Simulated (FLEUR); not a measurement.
```cif
data_structure
_symmetry_space_group_name_H-M 'P 1'
_symmetry_Int_Tables_number 1
_cell_length_a 3.4531
_cell_length_b 3.5511
_cell_length_c 4.6767
_cell_angle_alpha 90.000
_cell_angle_beta 90.000
_cell_angle_gamma 90.000
_cell_volume 57.35
loop_
_atom_site_label
_atom_site_type_symbol
_atom_site_fract_x
_atom_site_fract_y
_atom_site_fract_z
_atom_site_occupancy
Sn1 Sn 0.00000 0.00000 0.00000 1
Sn2 Sn 0.50000 0.50000 0.50000 1
```

Space group Immm; a structure from a database of computed crystals, not necessarily the ambient phase.

All numbers below come from Kohn-Sham DFT of a periodic cell, PBEsol, spin-orbit coupling, all-electron in FLEUR MaX-R8.1 (later development tree).

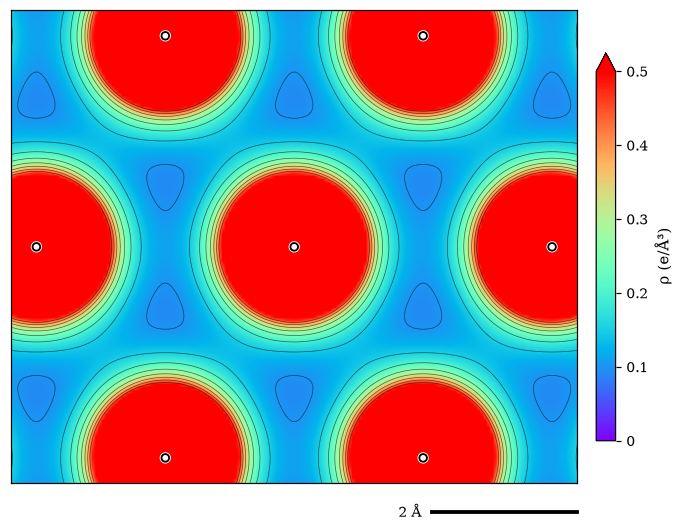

Sn. Electron density on the (101̄) plane of the conventional cell. Circles mark the nuclei in the plane (Sn).

The calculation treats all electrons.

Describe what can be read from this map.

Answer. The section cuts through Sn sites. Sn–Sn (3.41 Å): the density is about 0.13 e/Å³ at the midpoint. Sn–Sn (3.55 Å): ρ is about 0.11 e/Å³ halfway. Between the atoms the lowest density in this plane is 0.09 e/Å³.

Time and hardware: the PBEsol band structure with spin-orbit coupling behind this took 28 min of wall time on one thread of Arm Neoverse N1. Command: `inpgen -f crystal.txt -profile fastHighL; fleur_MPI; fleur_MPI (bands)`. The host was shared with other jobs.
